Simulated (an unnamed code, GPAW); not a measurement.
# Cost against accuracy in the optics of CuS (model structure), part 2 of 2

How far do the settings move the optical read-outs of CuS (model structure)? The cell was made here by substitution or stacking, whether or not such a phase is known. The cell is first relaxed with the unnamed code.

GPAW 26.7.0; DFT, LDA, plane-wave PAW (GPAW data sets), scalar-relativistic, RPA, optical limit.

So far. Step 3 (Ground state): There are states at the Fermi level within the smearing, so the occupations stay smeared and the carriers get a Drude term.

**7. Carrier damping, 0.01 eV (continued)**

The absorbance of the free sheet has structure finer than the step of the table below, so its rows give means over 1 eV, whole bins alone (the curve runs from 0.305 to 18.7 eV). Peaks (eV: height): base run 2.8: 3.22, 6.7: 12.2, 9.4: 12.1; carrier damping, 0.01 eV 2.8: 3.15, 6.7: 12.2, 9.4: 12.1.

The runs together. Table of absorbance of the free sheet by photon energy; means over each step:

```
photon energy (eV)  base run (%)  carrier damping, 0.01 eV (%)
                 1          1.22                         0.570
                 2         0.874                         0.742
                 3          2.37                          2.32
                 4          1.32                          1.29
                 5          3.98                          3.96
                 6          7.58                          7.57
                 7          9.95                          9.94
                 8          6.91                          6.90
                 9          10.1                          10.1
                10          10.6                          10.6
                11          5.77                          5.77
                12          4.92                          4.92
                13          4.22                          4.22
                14          3.76                          3.75
                15          3.91                          3.91
                16          3.49                          3.49
                17          3.37                          3.37
                18          2.94                          2.94
```

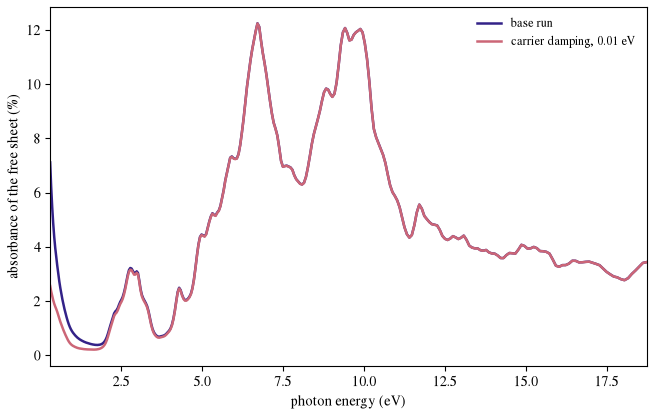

Absorbance of the free sheet against photon energy.

The strongest peak stays at 6.72 eV.

**8. Local-field cutoff, 130 eV**

The size of the dielectric matrix is changed.

Contents of df.py:

```python
from gpaw.response.df import DielectricFunction

df = DielectricFunction('full.gpw', frequencies={'type': 'nonlinear', 'domega0': 0.03, 'omega2': 8},
                        ecut=130,
                        eta=0.1,
                        nbands=62,
                        truncation='2D',
                        rate=0.05,
                        txt='df.txt')
for direction in ['z']:
    df.get_polarizability(xc='RPA', direction=direction, filename=f'df_{direction}.csv')
```

Run with:

```sh
OMP_NUM_THREADS=1 python df.py
```

Numbers of over 12 decimals in the logs are rounded to 6 here.

Log:

```text
Using integrator: PointIntegrator
NonLinearFrequencyDescriptor(from 0.000 to 34.796 eV, 415 points)
Nonperiodic BCs:  [False False  True]
Using integrator: PointIntegrator
NonLinearFrequencyDescriptor(from 0.000 to 34.796 eV, 415 points)
Nonperiodic BCs:  [False False  True]
Using integrator: PointIntegrator

Calculating chi0 body with:
    Ground state adapter containing:
    Number of spins: 1
    Number of kpoints: 576
    Number of irreducible kpoints: 91
    Number of completely occupied states: 14
    Number of partially occupied states: 18

[...]
Integral kind: spectral function wings

Calculating drude chi0 with:
    Number of frequency points:415
    Plasma frequency decay rate: 0.05 eV

    Ground state adapter containing:
    Number of spins: 1
    Number of kpoints: 576
    Number of irreducible kpoints: 91
    Number of completely occupied states: 14
    Number of partially occupied states: 18

Symmetries of q_c:
    Direct symmetries (Uq -> q): 8
    Indirect symmetries (TUq -> q): 8
In total 16 allowed symmetries.

91 groups of equivalent kpoints. 84.201389% reduction.

Integral kind: intraband
Plasma frequency:
[[2.56-0.j 0.  +0.j 0.  -0.j]
 [0.  +0.j 2.56-0.j 0.  +0.j]
 [0.  -0.j 0.  +0.j 0.01-0.j]]
```

The Im polarisability per area has structure finer than the step of the table below, so its rows give means over 1 eV, whole bins alone (the curve runs from 0.305 to 18.7 eV). Peaks (eV: height): base run 2.6: 0.150, 15.4: 0.407, 18.5: 0.516; local-field cutoff, 130 eV 2.6: 0.146, 15.4: 0.408, 18.5: 0.517.

The runs together. Im polarisability per area against photon energy; means over each step:

```
photon energy (eV)  base run (Å)  local-field cutoff, 130 eV (Å)
                 1       0.00573                         0.00567
                 2        0.0293                          0.0279
                 3        0.0453                          0.0464
                 4       0.00556                         0.00560
                 5        0.0229                          0.0228
                 6        0.0587                          0.0586
                 7        0.0863                          0.0863
                 8         0.103                           0.103
                 9         0.128                           0.128
                10         0.112                           0.112
                11         0.119                           0.119
                12         0.187                           0.187
                13         0.184                           0.184
                14         0.246                           0.246
                15         0.343                           0.343
                16         0.373                           0.374
                17         0.332                           0.333
                18         0.438                           0.439
```

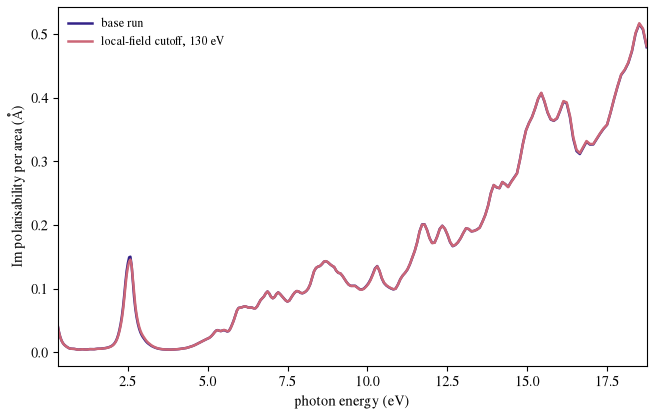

Im polarisability per area, plotted against photon energy.

**9. Outcome**

| Item | Value |
| --- | --- |
| strongest absorbance peak | 6.72 eV |
| peak absorbance | 12.3 % |

In words: In the base run the highest peak of the absorbance, the carriers’ rise at the lowest energies apart, is 12.3 % of normally incident light, at 6.72 eV (E ∥ x, up to 19 eV). The carriers' damping of 0.05 eV is typed, not computed; it shapes the response at the lowest energies. The run has no spin polarisation; magnetic order or correlation, untested here, could change the spectrum. The sum runs over mesh points, so small or evenly spaced maxima can still be ripples of the mesh. The curves end at 19 eV, about where the summed bands run out. GPAW gives the polarisability directly, with the Coulomb interaction cut off across the sheet. In this version of GPAW the matrix elements of the optical limit are incomplete, which can lower ε − 1 by up to a tenth where first-row anions or d states rule, and shift it by more in d metals. GPAW's carrier term has the form −ωp²/(ω + i·rate)², which damps like twice the rate and fails at low energy, so the curves leave the lowest energies out.

[Machine, clock and banner lines and Python warnings are left out of the logs.]

[Logs are printed without paths, hosts, clocks, repeated set-up lines and the standing remarks that a program may print on its own settings, such as how far it seeks lower states.]

[Hosts, paths, dates, database ids (printed as entryN), source tags and the programs' standing remarks are cut or masked in the printed files.]
